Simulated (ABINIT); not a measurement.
# Phonons of Al with LDA, PBEsol and PBE

Aluminum (Al, space group Fm3̄m, No. 225). Each set was computed in ABINIT at the lattice constants that its functional gives at zero pressure. All runs share their settings: phonons by linear response on a 4 × 4 × 4 mesh of wavevectors (a plane-wave cutoff of 435 eV and 12 × 12 × 12 k-points).

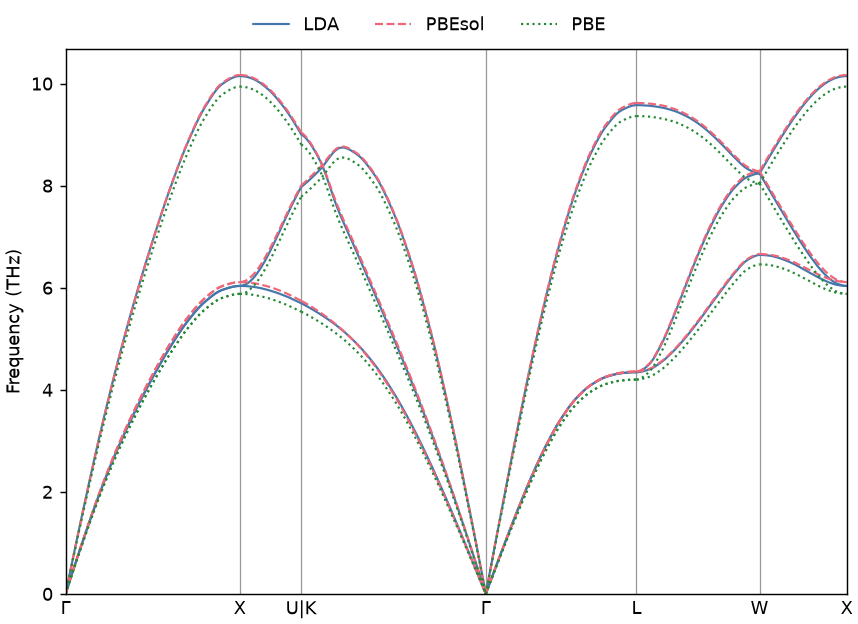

| functional | lattice constants | highest frequency on the path |
| --- | --- | --- |
| LDA | a = 3.981 Å | 10.15 THz |
| PBEsol | a = 4.015 Å | 10.17 THz |
| PBE | a = 4.039 Å | 9.94 THz |

The highest frequency is 10.17 THz with PBEsol and 9.94 THz with PBE, 2.3 % apart. At X the lowest branch lies at 6.03 THz (LDA), 6.11 THz (PBEsol) and 5.88 THz (PBE).

Wall times in the study that this comes from, which may hold more runs than are used here (ABINIT, Al, 1 atom, k-mesh 12×12×12, cutoff 16 Ha), on shared hosts:

| run | level | q-mesh | hardware | wall time |
| --- | --- | --- | --- | --- |
| single point | LDA | – | 2 MPI ranks of Intel Xeon Platinum 8259CL at 2.50GHz (Skylake/Cascade Lake) | 4.3 s |
| phonons by linear response | LDA | 4×4×4 | 2 MPI ranks of Intel Xeon Platinum 8259CL at 2.50GHz (Skylake/Cascade Lake) | 8.2 min |
| phonon dispersion | LDA | 4×4×4 | 1 thread of Intel Xeon Platinum 8259CL at 2.50GHz (Skylake/Cascade Lake) | 0.72 s |
| single point | PBEsol | – | 2 MPI ranks of AMD EPYC 7R13 (Zen 3) | 2.9 s |
| phonons by linear response | PBEsol | 4×4×4 | 2 MPI ranks of AMD EPYC 7R13 (Zen 3) | 3.9 min |
| phonon dispersion | PBEsol | 4×4×4 | 1 thread of AMD EPYC 7R13 (Zen 3) | 0.67 s |
| single point | PBE | – | 2 MPI ranks of Intel Xeon 6975P-C (Granite Rapids) | 2.3 s |
| phonons by linear response | PBE | 4×4×4 | 2 MPI ranks of Intel Xeon 6975P-C (Granite Rapids) | 3.1 min |
| phonon dispersion | PBE | 4×4×4 | 1 thread of Intel Xeon 6975P-C (Granite Rapids) | 0.66 s |

Each time is that of one step. Some steps read the files of earlier runs, which need not all be listed here.
